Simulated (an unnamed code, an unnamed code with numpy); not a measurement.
# Band extrema and thermoelectric coefficients of LiF (Griceite), part 2 of 2

How do electrons and holes move in LiF (Griceite)? Find the band edges, their curvature and the transport coefficients against doping.

unnamed code; DFT LDA, scalar-relativistic, plane waves, norm-conserving pseudopotentials.

So far, gap (eV): step 7 (curvature at the band edges) 8.86.

## Step 8: Transport from the interpolated bands

Boltzmann transport with one relaxation time: doping only moves the chemical potential, and τ drops out of the Seebeck and Hall coefficients.

This step: DFT LDA, scalar-relativistic, plane waves, norm-conserving pseudopotentials (unnamed code with numpy post-processing).

Numbers from this step:

| Quantity | Value |
| --- | --- |
| hole density-of-states mass at 300 K | 20.1 m_e, all valleys |
| electron density-of-states mass at 300 K | 0.905 m_e, all valleys; rough where light |
| gap used | 8.863 eV |

Rigid bands, constant relaxation time; rows that the mesh does not resolve are left out; x, y and z agree. Transport, by row, the first 40 of 48 rows:

| T (K) | doping (cm^-3, + holes) | mu - E_VBM (eV) | S x (uV/K) | sigma/tau x (1/(Ω m s)) | kappa_e/tau x (W/(m K s)) | S² sigma/tau x (W/(m K² s)) | R_H, B along z (cm³/C) | Lorenz number (1e-8 V²/K²) | conductivity mass (m_e) | minority/majority carriers | mean S with tau ~ 1/DOS (uV/K) |
| --- | --- | --- | --- | --- | --- | --- | --- | --- | --- | --- | --- |
| 300 | -1.00e21 | 9.239 | -28.7 | 2.73e19 | 1.97e14 | 2.25e10 | -0.0062 | 2.4 | 1.03 | 1.40e-155 | -15.5 |
| 300 | -3.00e20 | 9.035 | -60.1 | 8.81e18 | 6.04e13 | 3.19e10 | -0.0208 | 2.29 | 0.96 | 1.30e-151 | -38.1 |
| 300 | -1.00e20 | 8.94 | -115.6 | 3.00e18 | 1.88e13 | 4.01e10 | -0.0624 | 2.09 | 0.939 | 1.50e-149 | -84.1 |
| 300 | -3.00e19 | 8.883 | -199.7 | 9.06e17 | 5.29e12 | 3.61e10 | -0.208 | 1.95 | 0.934 | 4.40e-148 | -159.5 |
| 300 | -1.00e19 | 8.847 | -287.6 | 3.03e17 | 1.72e12 | 2.50e10 | -0.623 | 1.89 | 0.931 | 5.40e-147 | -242.9 |
| 300 | -3.00e18 | 8.813 | -388.8 | 9.10e16 | 5.10e11 | 1.38e10 | -2.08 | 1.87 | 0.929 | 6.70e-146 | -342.1 |
| 300 | -1.00e18 | 8.784 | -482.7 | 3.03e16 | 1.70e11 | 7.07e9 | -6.23 | 1.86 | 0.929 | 6.20e-145 | -435.4 |
| 300 | -1.00e17 | 8.724 | -680.8 | 3.03e15 | 1.69e10 | 1.41e9 | -62.3 | 1.86 | 0.929 | 6.30e-143 | -633.2 |
| 300 | 1.00e17 | 0.2592 | 1046 | 8.59e14 | 4.28e9 | 9.41e8 | 39.7 | 1.66 | 3.28 | 6.30e-143 | 1020 |
| 300 | 1.00e18 | 0.1997 | 848 | 8.59e15 | 4.28e10 | 6.18e9 | 3.97 | 1.66 | 3.28 | 6.30e-145 | 822.1 |
| 300 | 3.00e18 | 0.1713 | 753.3 | 2.58e16 | 1.28e11 | 1.46e10 | 1.32 | 1.66 | 3.28 | 7.00e-146 | 727.4 |
| 300 | 1.00e19 | 0.1401 | 649.6 | 8.59e16 | 4.28e11 | 3.63e10 | 0.397 | 1.66 | 3.28 | 6.30e-147 | 623.7 |
| 300 | 3.00e19 | 0.1116 | 555 | 2.58e17 | 1.28e12 | 7.94e10 | 0.132 | 1.66 | 3.28 | 7.00e-148 | 529.2 |
| 300 | 1.00e20 | 0.0801 | 451.5 | 8.58e17 | 4.29e12 | 1.75e11 | 0.0396 | 1.67 | 3.28 | 6.20e-149 | 425.8 |
| 300 | 3.00e20 | 0.0507 | 357.4 | 2.57e18 | 1.29e13 | 3.28e11 | 0.0131 | 1.68 | 3.29 | 6.60e-150 | 332.3 |
| 300 | 1.00e21 | 0.016 | 255.9 | 8.48e18 | 4.40e13 | 5.55e11 | 0.0039 | 1.73 | 3.32 | 5.20e-151 | 232.1 |
| 600 | -1.00e21 | 9.232 | -56.4 | 2.71e19 | 3.75e14 | 8.64e10 | -0.00619 | 2.3 | 1.04 | 1.50e-77 | -32.1 |
| 600 | -3.00e20 | 9.022 | -112.1 | 8.67e18 | 1.09e14 | 1.09e11 | -0.0208 | 2.1 | 0.975 | 2.90e-75 | -77.3 |
| 600 | -1.00e20 | 8.914 | -187.1 | 2.95e18 | 3.44e13 | 1.03e11 | -0.0624 | 1.94 | 0.955 | 7.10e-74 | -145.9 |
| 600 | -3.00e19 | 8.833 | -283 | 8.91e17 | 9.99e12 | 7.14e10 | -0.208 | 1.87 | 0.949 | 1.10e-72 | -238 |
| 600 | -1.00e19 | 8.771 | -375.2 | 2.98e17 | 3.29e12 | 4.19e10 | -0.623 | 1.84 | 0.947 | 1.10e-71 | -328.9 |
| 600 | -3.00e18 | 8.706 | -478.1 | 8.94e16 | 9.84e11 | 2.04e10 | -2.08 | 1.84 | 0.946 | 1.30e-70 | -431.2 |
| 600 | -1.00e18 | 8.649 | -572.5 | 2.98e16 | 3.28e11 | 9.77e9 | -6.23 | 1.83 | 0.946 | 1.20e-69 | -525.5 |
| 600 | -1.00e17 | 8.53 | -770.9 | 2.98e15 | 3.27e10 | 1.77e9 | -62.3 | 1.83 | 0.946 | 1.20e-67 | -723.7 |
| 600 | 1.00e17 | 0.5625 | 1127 | 8.18e14 | 8.33e9 | 1.04e9 | 36.7 | 1.7 | 3.44 | 1.20e-67 | - |
| 600 | 1.00e18 | 0.4435 | 928.7 | 8.18e15 | 8.33e10 | 7.06e9 | 3.67 | 1.7 | 3.44 | 1.20e-69 | 897.3 |
| 600 | 3.00e18 | 0.3866 | 834.1 | 2.45e16 | 2.50e11 | 1.71e10 | 1.22 | 1.7 | 3.44 | 1.30e-70 | 802.6 |
| 600 | 1.00e19 | 0.3244 | 730.3 | 8.18e16 | 8.33e11 | 4.36e10 | 0.367 | 1.7 | 3.44 | 1.20e-71 | 698.8 |
| 600 | 3.00e19 | 0.2675 | 635.7 | 2.45e17 | 2.50e12 | 9.92e10 | 0.122 | 1.7 | 3.44 | 1.30e-72 | 604.2 |
| 600 | 1.00e20 | 0.2049 | 532 | 8.18e17 | 8.34e12 | 2.31e11 | 0.0366 | 1.7 | 3.45 | 1.20e-73 | 500.6 |
| 600 | 3.00e20 | 0.1473 | 437.6 | 2.45e18 | 2.51e13 | 4.70e11 | 0.0122 | 1.7 | 3.45 | 1.30e-74 | 406.2 |
| 600 | 1.00e21 | 0.0821 | 334.9 | 8.15e18 | 8.42e13 | 9.14e11 | 0.00364 | 1.72 | 3.46 | 1.10e-75 | 303.5 |
| 900 | -1.00e21 | 9.222 | -82.4 | 2.68e19 | 5.32e14 | 1.82e11 | -0.00619 | 2.2 | 1.05 | 2.10e-51 | -49.2 |
| 900 | -3.00e20 | 9 | -152.6 | 8.52e18 | 1.54e14 | 1.98e11 | -0.0208 | 2 | 0.993 | 1.20e-49 | -111 |
| 900 | -1.00e20 | 8.872 | -235.1 | 2.89e18 | 4.94e13 | 1.60e11 | -0.0623 | 1.9 | 0.975 | 1.90e-48 | -189.3 |
| 900 | -3.00e19 | 8.763 | -334.3 | 8.73e17 | 1.45e13 | 9.76e10 | -0.208 | 1.85 | 0.968 | 2.50e-47 | -286.5 |
| 900 | -1.00e19 | 8.674 | -427.6 | 2.92e17 | 4.82e12 | 5.33e10 | -0.623 | 1.84 | 0.967 | 2.40e-46 | -379.1 |
| 900 | -3.00e18 | 8.579 | -530.9 | 8.75e16 | 1.44e12 | 2.47e10 | -2.08 | 1.83 | 0.966 | 2.70e-45 | -482.2 |
| 900 | -1.00e18 | 8.493 | -625.5 | 2.92e16 | 4.80e11 | 1.14e10 | -6.23 | 1.83 | 0.966 | 2.50e-44 | -576.6 |
| 900 | -1.00e17 | 8.314 | -823.8 | 2.92e15 | 4.80e10 | 1.98e9 | -62.3 | 1.83 | 0.966 | 2.50e-42 | -775 |

Mean of the diagonal. The Seebeck coefficient by p-type doping:

| p-type doping (cm^-3) | 300 K (μV/K) | 600 K (μV/K) | 900 K (μV/K) |
| --- | --- | --- | --- |
| 1.0e17 | 1046 | 1127 | 1172 |
| 1.0e18 | 848 | 929 | 974 |
| 3.0e18 | 753 | 834 | 879 |
| 1.0e19 | 650 | 730 | 775 |
| 3.0e19 | 555 | 636 | 681 |
| 1.0e20 | 452 | 532 | 577 |
| 3.0e20 | 357 | 438 | 482 |
| 1.0e21 | 256 | 335 | 379 |

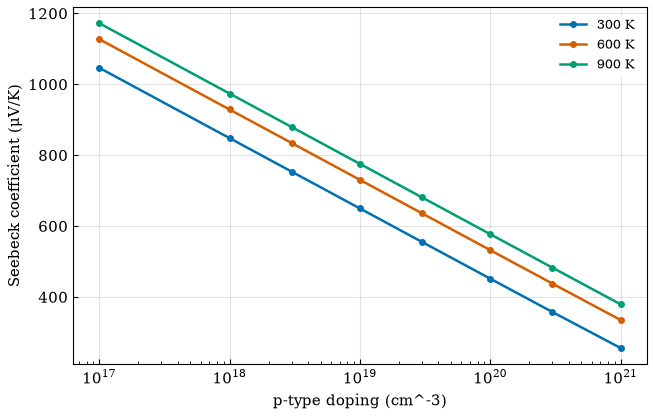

Seebeck coefficient, plotted against p-type doping.

The density of states has structure finer than the step of the table below, so its rows give means over 1 eV, whole bins alone (the curve runs from -1.5 to 10.3 eV). Peaks (eV: height): -0.3: 3.71.

The density of states by energy, zero at the valence-band maximum; means over each step:

| energy (eV) | density of states (states/eV/cell) |
| --- | --- |
| -1 | 2.37 |
| 0 | 1.49 |
| 1 | 0 |
| 2 | 0 |
| 3 | 0 |
| 4 | 0 |
| 5 | 0 |
| 6 | 0 |
| 7 | 0 |
| 8 | 0 |
| 9 | 0.0384 |

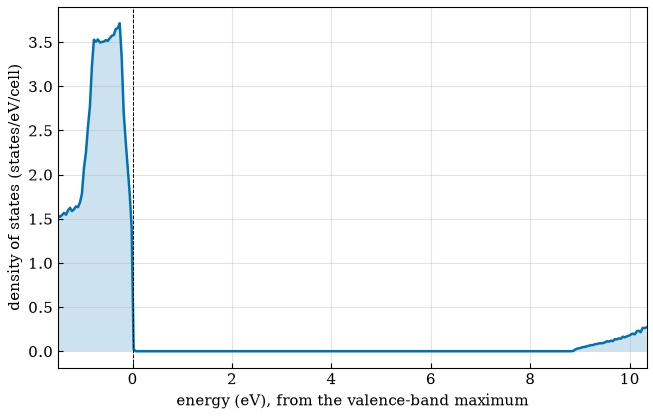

Density of states, plotted against energy.

Settings: bands on 22×22×22 points, 2036 star functions (5 a point), sums on 120×120×120; no shift of the gap.

The thermal density-of-states mass of electrons, 0.91 mₑ, agrees with 0.90 mₑ from the curvature and the valley count.

## Step 9: Results

| Quantity | Value |
| --- | --- |
| gap | 8.863 eV, indirect |
| valence-band maximum | Γ–K at 0.15 |
| conduction-band minimum | Γ |
| electron masses (mₑ) | 0.903, 0.903, 0.903 |
| hole masses (mₑ) | 1.19, 3.8, 62.5 |
| hole valleys | 12 |
| Seebeck coefficient at 300 K, n-type 1e19 cm⁻³ (x, y, z) | -288, -288, -288 µV/K |
| Seebeck coefficient at 300 K, p-type 1e19 cm⁻³ (x, y, z) | 650, 650, 650 µV/K |

In words: LiF (Griceite) has an indirect gap of 8.86 eV at this level, from Γ–K at 0.15 to Γ, with conductivity masses of 0.90 mₑ (from the curvature) for electrons and 2.7 mₑ for holes. The conduction valley is nearly isotropic. At 1e20 cm⁻³ and 300 K the power factor over τ is larger for holes, by a factor of 4.4; equal relaxation times are assumed, which favours heavy bands. Between 1e17 and 1e18 cm⁻³ the Seebeck coefficient of holes falls by 198 µV/K, the (k/e) ln 10 = 198 µV/K a decade of a non-degenerate gas. Holes in wide-gap halides tend to trap themselves and hop, and such crystals are hard to dope, so the p-type rows are formal. Semilocal functionals usually give gaps that are too small, and light masses that are too light along with them. The cell is held at the given size, where this functional leaves a pressure of -6.6 GPa; gaps, masses and elastic constants belong to that cell. A valley off the symmetry points is so flat that its masses mean little at room temperature.

Wall times in the study that this comes from, which may hold more runs than are used here (unnamed code, LDA, LiF, 2 atoms, cutoff 1142.9 eV), all on 4 threads of Arm Neoverse N1, shared host:

| run | k-mesh | dense mesh | runs | wall time |
| --- | --- | --- | --- | --- |
| SCF | 8×8×8 | – | 1 | 0.67 s |
| SCF | 10×10×10 | – | 1 | 1.1 s |
| SCF, dense-mesh levels and bands, from a saved state | 10×10×10 | 22×22×22 | 1 | 4.7 s |
| SCF and states at listed k-points, from a saved state | 10×10×10 | – | 3 | 1.2 to 2 s each |

[Hosts, paths, dates, database ids (printed as entryN), source tags and the programs' standing remarks are cut or masked in the printed files.]
